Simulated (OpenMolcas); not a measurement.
**Nd³⁺ among point charges: CASSCF levels and susceptibility**

How does a field of 6 point charges split the states of Nd³⁺, and what χT follows?

Method: state-averaged CASSCF, spin-orbit coupling by RASSI with atomic mean-field integrals. Code: OpenMolcas 26.06.

## (1) The atom as given

| Property | Result |
| --- | --- |
| Species | Nd³⁺ (neodymium, Z = 60, 57 electrons) |
| Basis | ANO-RCC-VDZP [7s6p4d2f1g], 68 functions |
| Scalar Hamiltonian | DKH2, point nucleus |
| Inactive shells | 1s 2s 2p 3s 3p 3d 4s 4p 4d 5s 5p |
| Active space | 3 electrons in 7 orbitals (4f) |
| Some configurations of this space | 4f³ |
| Orbitals | optimised for the highest spin of each parity, averaged over all roots |

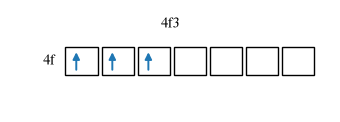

Occupation of the outer shells (arrows by Hund's rule).

The ion sits among 6 point charges of -1.5 e arranged as an octahedron (Oh), 2.38 Å from the ion.

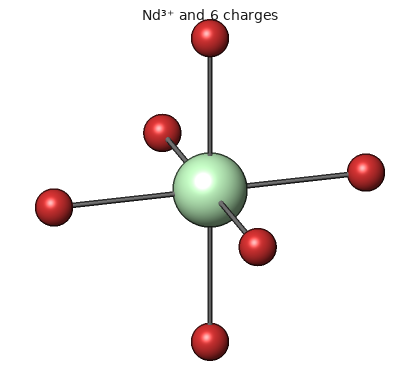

The ion and the point charges (red).

The work runs as a chain of OpenMolcas steps in one folder; each step below is one input file. Labels, J, g values, rates, χT and fits are worked out afterwards by a script from the matrices that RASSI stores. The input lists half of the charges; inversion (Group=XYZ) makes the rest.

## (2) Basis and integrals

a.inp

```
&GATEWAY
Coord
1

Nd 0.0 0.0 0.0
Basis=ANO-RCC-VDZP
Group=XYZ
NoMove
AngMom=0.0 0.0 0.0
AMFI
XField
3 Angstrom 0
2.380000 0.000000 0.000000 -1.500000
0.000000 2.380000 0.000000 -1.500000
0.000000 0.000000 2.380000 -1.500000
&SEWARD
```

Launch:

```bash
$ OMP_NUM_THREADS=1 MOLCAS_MEM=2252 MOLCAS_PROJECT=a pymolcas a.inp > a.log
```

What it wrote:

```text
Basis set label: ND.ANO-RCC...7S6P4D2F1G.

      Electronic valence basis set:
      ------------------
      Associated Effective Charge  60.000000 au
      Associated Actual Charge     60.000000 au
      Nuclear Model: Point charge

      Shell  nPrim  nBasis  Cartesian Spherical Contaminant
         s      25       7        X
         p      22       6        X
         d      15       4                 X
         f      11       2                 X
         g       4       1                 X
                  Relativistic Douglas-Kroll-Hess integrals:
                    - DKH order of Hamiltonian: 2
                    - DKH order of Properties : 0
                  Atomic mean-field integrals
```

## (3) Reference wave functions, quartets of odd parity, 35 roots

a.inp

```
&RASSCF
FileOrb=start.orb
Symmetry=2
Spin=4
nActEl=3 0 0
Inactive=15 12
Ras2=0 7
CIRoot=35 35 1
SDav=35
CIMx=300
Iter=120 100
PrWF=0.3
OrbListing=Nothing
MaxOrb=0
>>> COPY $Project.JobIph JOB001
```

Launch:

```bash
$ OMP_NUM_THREADS=1 MOLCAS_MEM=2252 MOLCAS_PROJECT=a pymolcas a.inp > a.log
```

start.orb holds the contracted functions of the basis, ordered by shell, or the orbitals of the step before.

What it wrote (excerpt; [...] marks lines left out):

```text
[...]
      Number of active orbitals                  7
[...]
      Spin quantum number                      1.5
[...]
      Active orbitals                            0   7
[...]
      Number of CSFs                            35
      Number of root(s) required                35
[...]
      Convergence after  9 iterations
[...]
      Natural orbitals and occupation numbers for root  1
      sym 2:   0.846713   0.846713   0.000000   0.153287   0.153287   0.846713   0.153287
      Natural orbitals and occupation numbers for root  2
      sym 2:   0.233553   0.755122   0.705778   0.288208   0.128010   0.351551   0.537779
      Natural orbitals and occupation numbers for root  3
      sym 2:   0.125413   0.243051   0.293695   0.756940   0.349244   0.706241   0.525416
::    RASSCF root number  1 Total energy:  -9620.74236224
::    RASSCF root number  2 Total energy:  -9620.74228587
::    RASSCF root number  3 Total energy:  -9620.74228587
[...]
::    RASSCF root number 27 Total energy:  -9620.63615435
::    RASSCF root number 28 Total energy:  -9620.63615435
::    RASSCF root number 29 Total energy:  -9620.63615435
::    RASSCF root number 30 Total energy:  -9620.63505302
```

## (4) Reference wave functions, doublets of odd parity, 112 roots

a.inp

```
&RASSCF
FileOrb=start.orb
Symmetry=2
Spin=2
nActEl=3 0 0
Inactive=15 12
Ras2=0 7
CIRoot=112 112 1
SDav=112
CIMx=300
Iter=120 100
PrWF=0.3
OrbListing=Nothing
MaxOrb=0
CIOnly
>>> COPY $Project.JobIph JOB002
```

What it wrote (excerpt; [...] marks lines left out):

```text
[...]
      Number of active orbitals                  7
[...]
      Spin quantum number                      0.5
[...]
      Active orbitals                            0   7
[...]
      Number of CSFs                           112
      Number of root(s) required               112
[...]
      Natural orbitals and occupation numbers for root  1
      sym 2:   0.401578   0.475870   0.434248   0.401529   0.422884   0.429234   0.434657
      Natural orbitals and occupation numbers for root  2
      sym 2:   0.401513   0.475809   0.429517   0.401509   0.434414   0.434371   0.422866
      Natural orbitals and occupation numbers for root  3
      sym 2:   0.434251   0.475866   0.401577   0.422882   0.401523   0.434646   0.429256
::    RASSCF root number  1 Total energy:  -9620.67656570
::    RASSCF root number  2 Total energy:  -9620.67656570
::    RASSCF root number  3 Total energy:  -9620.67656570
[...]
::    RASSCF root number 27 Total energy:  -9620.64273747
::    RASSCF root number 28 Total energy:  -9620.64219754
::    RASSCF root number 29 Total energy:  -9620.64219754
::    RASSCF root number 30 Total energy:  -9620.64219754
```

CIOnly: the orbitals of an earlier block are kept, and only the CI is solved.

## (5) RASSI: spin-orbit coupling between the states

a.inp

```
&RASSI
NrOfJobIphs=2 35 89
1 2 3 4 5 6 7 8 9 10 11 12 13 14 15 16 17 18 19 20 21 22 23 24 25 26 27
28 29 30 31 32 33 34 35
1 2 3 4 5 6 7 8 9 10 11 12 13 14 15 16 17 18 19 20 21 22 23 24 25 26 27
28 29 30 31 32 33 34 35 36 37 38 39 40 41 42 43 44 45 46 47 48 49 50 51
52 53 54 55 56 57 58 59 60 61 62 63 64 65 66 67 68 69 70 71 72 73 74 75
76 77 78 79 80 81 82 83 84 85 86 87 88 89
IphNames
JOB001
JOB002
EJob
SpinOrbit
DIPRint=1.0
SOCoupling=1000.0
Subsets=2
Property=9
'ANGMOM' 1 'ANGMOM' 2 'ANGMOM' 3 'MLTPL  1' 1 'MLTPL  1' 2 'MLTPL  1' 3
'AMFI' 1 'AMFI' 2 'AMFI' 3
SOProperty=3
'ANGMOM' 1 'ANGMOM' 2 'ANGMOM' 3
```

What it wrote:

```text
SPIN-FREE ENERGIES:
  (Shifted by EMIN (a.u.) =      -9620.7423622397)

 SF State       Relative EMIN(au)   Rel lowest level(eV)    D:o, cm**(-1)      L_eff

     1             0.0000000000        0.0000000000              0.0000         6.0
     2             0.0000763685        0.0020780921             16.7609         6.0
     3             0.0000763685        0.0020780921             16.7609         6.0
     4             0.0000763685        0.0020780921             16.7609         6.0
     5             0.0001156780        0.0031477599             25.3884         6.0
     6             0.0001156780        0.0031477599             25.3884         6.0
     7             0.0011177497        0.0304155183            245.3177         6.0
     8             0.0011177497        0.0304155183            245.3177         6.0
     9             0.0011177497        0.0304155183            245.3177         6.0
    10             0.0012028261        0.0327305655            263.9898         6.0
    11             0.0012028261        0.0327305655            263.9898         6.0
    12             0.0012028261        0.0327305655            263.9898         6.0
    13             0.0013524504        0.0368020499            296.8286         6.0
    36             0.0657965419        1.7904151146          14440.6718         5.0
    37             0.0657965419        1.7904151146          14440.6718         5.0
    38             0.0657965419        1.7904151146          14440.6718         5.0
    39             0.0659721510        1.7951936828          14479.2135         5.0
    40             0.0659721510        1.7951936828          14479.2135         5.0
    41             0.0659721510        1.7951936828          14479.2135         5.0
    42             0.0665531605        1.8110037565          14606.7304         5.0
    43             0.0665531605        1.8110037565          14606.7304         5.0
    44             0.0666359639        1.8132569510          14624.9036         5.0
    45             0.0666359639        1.8132569510          14624.9036         5.0
    46             0.0666359639        1.8132569510          14624.9036         5.0
    14             0.0667245939        1.8156686969          14644.3557         3.0
    15             0.0667245939        1.8156686969          14644.3557         3.0
    16             0.0667245939        1.8156686969          14644.3557         3.0
    17             0.0672229991        1.8292309921          14753.7429         0.0
    18             0.0674463863        1.8353096694          14802.7708         3.0
    19             0.0674463863        1.8353096694          14802.7708         3.0
    20             0.0674463863        1.8353096694          14802.7708         3.0
    21             0.0682372862        1.8568311499          14976.3532         3.0
    47             0.0876876803        2.3861033374          19245.2213         4.1
    48             0.0876876803        2.3861033374          19245.2213         4.1
    49             0.0876876803        2.3861033374          19245.2213         4.1
    50             0.0876966699        2.3863479582          19247.1943         4.1
    51             0.0876966699        2.3863479582          19247.1943         4.1
    52             0.0877742557        2.3884591750          19264.2224         4.0
    53             0.0877742557        2.3884591750          19264.2224         4.0
    54             0.0877742557        2.3884591750          19264.2224         4.0
Eigenvalues of complex Hamiltonian:
   -----------------------------------
  (Shifted by EMIN (a.u.) =      -9620.7423622397)

 SO State       Relative EMIN(au)   Rel lowest level(eV)    D:o, cm**(-1)     J-value

     1            -0.0167364102        0.0000000000              0.0000         3.6
     2            -0.0167364102        0.0000000000              0.0000         3.6
     3            -0.0166597160        0.0020869554             16.8324         3.0
     4            -0.0166597160        0.0020869554             16.8324         3.1
     5            -0.0166597160        0.0020869554             16.8324         4.1
     6            -0.0166597160        0.0020869554             16.8324         4.1
     7            -0.0158088451        0.0252403304            203.5770         3.8
     8            -0.0158088451        0.0252403304            203.5770         3.4
     9            -0.0158088451        0.0252403304            203.5770         3.8
    10            -0.0158088451        0.0252403304            203.5770         3.4
    11            -0.0076101714        0.2483376083           2002.9779         5.3
    12            -0.0076101714        0.2483376085           2002.9779         3.3
    13            -0.0076101714        0.2483376083           2002.9779         5.3
    14            -0.0076101714        0.2483376085           2002.9779         3.3
    15            -0.0075148146        0.2509323987           2023.9063         4.4
    16            -0.0075148146        0.2509323987           2023.9063         4.4
    17            -0.0069605653        0.2660142912           2145.5500         5.0
    18            -0.0069605653        0.2660142912           2145.5500         5.0
    19            -0.0069605653        0.2660142913           2145.5500         3.7
    20            -0.0069605653        0.2660142913           2145.5500         3.7
    21            -0.0068615489        0.2687086635           2167.2815         4.4
    22            -0.0068615489        0.2687086635           2167.2815         4.4
    23             0.0021406228        0.5136702358           4143.0299         3.9
    24             0.0021406228        0.5136702356           4143.0299         6.3
    25             0.0021406228        0.5136702358           4143.0299         3.9
    26             0.0021406228        0.5136702356           4143.0299         6.3
    27             0.0021773810        0.5146704783           4151.0974         5.2
    28             0.0021773810        0.5146704783           4151.0974         5.2
    29             0.0027658601        0.5306838106           4280.2536         5.2
    30             0.0027658601        0.5306838106           4280.2536         5.2
    31             0.0028645260        0.5333686458           4301.9082         5.1
    32             0.0028645260        0.5333686458           4301.9082         5.1
    33             0.0028645260        0.5333686459           4301.9082         5.3
    34             0.0028645260        0.5333686459           4301.9082         5.3
    35             0.0029939993        0.5368917919           4330.3243         5.2
    36             0.0029939993        0.5368917919           4330.3243         5.2
    37             0.0122893264        0.7898305301           6370.4128         4.6
    38             0.0122893264        0.7898305301           6370.4128         4.6
    39             0.0122893264        0.7898305299           6370.4128         7.2
    40             0.0122893264        0.7898305299           6370.4128         7.2
    41             0.0123183314        0.7906197967           6376.7787         6.0
Weights of the five most important spin-orbit-free states for each spin-orbit state.

 SO State  Total energy (au)           Spin-free states, spin, and weights
 -------------------------------------------------------------------------------------------------------
    1        -0.016736       5 1.5  0.2098    6 1.5  0.2098    2 1.5  0.1367    3 1.5  0.1367    4 1.5  0.1367
    2        -0.016736       5 1.5  0.2098    6 1.5  0.2098    2 1.5  0.1367    3 1.5  0.1367    4 1.5  0.1367
    3        -0.016660       4 1.5  0.2455    1 1.5  0.1998    6 1.5  0.0899    5 1.5  0.0899    2 1.5  0.0691
    4        -0.016660       4 1.5  0.2228    1 1.5  0.1998    2 1.5  0.0933    6 1.5  0.0899    5 1.5  0.0899
    5        -0.016660       1 1.5  0.1998    3 1.5  0.1809    2 1.5  0.1787    5 1.5  0.0899    6 1.5  0.0899
    6        -0.016660       1 1.5  0.1998    3 1.5  0.1942    2 1.5  0.1701    5 1.5  0.0899    6 1.5  0.0899
    7        -0.015809      11 1.5  0.1907   10 1.5  0.1776    8 1.5  0.1732   13 1.5  0.1617    7 1.5  0.1605
    8        -0.015809      12 1.5  0.2248    9 1.5  0.2061   13 1.5  0.1617   10 1.5  0.1095   11 1.5  0.0964
    9        -0.015809      11 1.5  0.1817   10 1.5  0.1734    8 1.5  0.1657   13 1.5  0.1617    7 1.5  0.1408
   10        -0.015809      12 1.5  0.2116    9 1.5  0.1790   13 1.5  0.1617    7 1.5  0.1143   10 1.5  0.1137
   11        -0.007610       2 1.5  0.1933    3 1.5  0.1840    1 1.5  0.1637    5 1.5  0.1156    6 1.5  0.1156
   12        -0.007610       4 1.5  0.2500    1 1.5  0.1637    6 1.5  0.1156    5 1.5  0.1156    9 1.5  0.0748
```

These steps: 33 s of run time, 1 thread of Arm Neoverse V1, shared host.

States without spin-orbit coupling:

```tsv
state	degeneracy	E (cm-1)	free-ion L (%)
4A2	1	0	I (100)
4T2	3	17	I (100)
4E	2	25	I (100)
4T2	3	245	I (100)
4T1	3	264	I (100)
4A1	1	297	I (100)
2T1	3	14441	H (100)
2T2	3	14479	H (100)
2E	2	14607	H (100)
2T1	3	14625	H (100)
4T1	3	14644	F (100)
4A1	1	14754	S (100)
4T2	3	14803	F (100)
4A2	1	14976	F (100)
2T2	3	19245	G (97)
2E	2	19247	G (98)
2T1	3	19264	G (99)
2A1	1	19280	G (100)
2T1	3	21654	K (100)
2T2	3	21703	K (99)
2A2	1	21865	K (100)
2T2	3	21984	K (98)
2E	2	22024	K (98)
2T1	3	22066	K (99)
```

With spin-orbit coupling:

```csv
E (cm-1),Degeneracy,Label,2S+1,J,abs mJ (%),g
0.0,2,Γ6,4,4.50,1/2 (58),2.67 2.67 2.67
16.8,4,Γ8,4,4.50,3/2 (36),
203.6,4,Γ8,4,4.50,7/2 (46),
2003,4,Γ8,4,5.50,1/2 (44),
2024,2,Γ7,4,5.50,3/2 (46),3.50 3.50 3.50
2146,4,Γ8,4,5.50,9/2 (41),
2167,2,Γ6,4,5.50,7/2 (73),3.57 3.57 3.57
4143,4,Γ8,4,6.50,1/2 (42),
4151,2,Γ7,4,6.50,3/2 (46),4.15 4.15 4.15
4280,2,Γ7,4,6.50,11/2 (44),3.46 3.46 3.46
4302,4,Γ8,4,6.50,7/2 (34),
4330,2,Γ6,4,6.50,9/2 (69),5.57 5.57 5.57
6370,4,Γ8,4,7.50,15/2 (33),
6377,2,Γ6,4,7.50,1/2 (52),6.00 6.00 6.00
6559,2,Γ7,4,7.50,13/2 (40),6.81 6.81 6.81
6567,4,Γ8,4,7.50,7/2 (32),
6618,4,Γ8,4,7.50,11/2 (44),
15868,2,Γ6,2,4.50,1/2 (58),3.50 3.50 3.50
15899,4,Γ8,2,3.86,3/2 (43),
15970,4,Γ8,4,3.33,1/2 (34),
15979,4,Γ8,2,4.01,7/2 (37),
17019,2,Γ7,4,2.51,3/2 (83),1.86 1.86 1.86
17106,4,Γ8,4,2.51,1/2 (50),
17966,4,Γ8,4,1.52,1/2 (50),
```

The table of states holds 24 of 52 computed; the rest, higher up, is left out. Principal g values are given for doublets only; a zero marks a field direction without first-order Zeeman splitting.

Powder χT (cm³ K/mol): 0.81 at 2 K, 1.02 at 5 K, 1.24 at 10 K, 1.37 at 20 K, 1.46 at 50 K, 1.55 at 100 K, 1.60 at 150 K, 1.63 at 200 K, 1.66 at 250 K, 1.67 at 300 K.

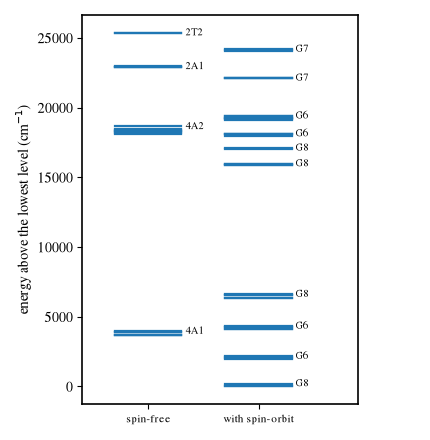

The states in the field without (left) and with (right) spin-orbit coupling.

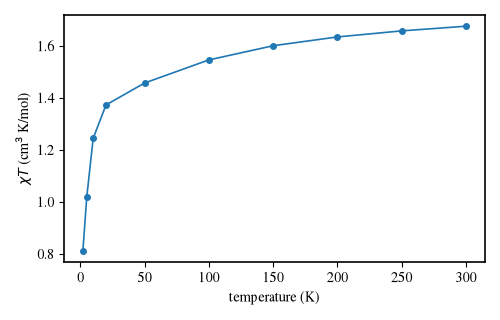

χT against temperature.

Stevens parameters of the J = 9/2 multiplet, 204 cm⁻¹ wide (cm⁻¹): B40 = -4.955e-02, B44 = -2.479e-01, B60 = -1.770e-04, B64 = 3.716e-03.

Orbitals of the lowest block (energies include the constant potential of the surroundings):

```tsv
shell	space	energy (hartree)	mean occupation	⟨r²⟩ (bohr²)
1s	inactive	-1606.4420	2.000	0.000726
2s	inactive	-263.4043	2.000	0.0119
2p	inactive	-235.5685	6.000	0.00957
3s	inactive	-58.2903	2.000	0.0804
3p	inactive	-49.2660	6.000	0.0804
3d	inactive	-36.5495	10.000	0.0684
4s	inactive	-11.6904	2.000	0.415
4p	inactive	-8.6154	6.000	0.467
4d	inactive	-4.0756	10.000	0.576
4f	RAS2		3.000	1.10
5s	inactive	-0.8603	2.000	2.43
5p	inactive	0.0125	6.000	3.13
```

## (6) Results

| quantity | value |
| --- | --- |
| method | CASSCF |
| spin-free ground state | 4A2, 1-fold in its orbital part |
| first state of the same spin within the active space | 4T2 at 16.8 cm⁻¹ |
| lowest level | 2-fold Γ6, g = 2.67, 2.67, 2.67 |
| next level | 16.8 cm⁻¹ |
| χT at 300 K | 1.67 cm³ K/mol |
| effective moment at 300 K | 3.66 μB |

What this shows: The spin-free ground state (4A2) comes to 100 % from free-ion I terms and keeps the highest spin of the shell. The doublets rest on orbitals optimised for another spin in at least one step, which raises them against the optimised states. Not all states of the active space went into the spin-orbit step. High states of lower spin are left out of the spin-orbit mixing, and CASSCF puts spin-flip levels too high. This is an electrostatic model: the charges have no orbitals.
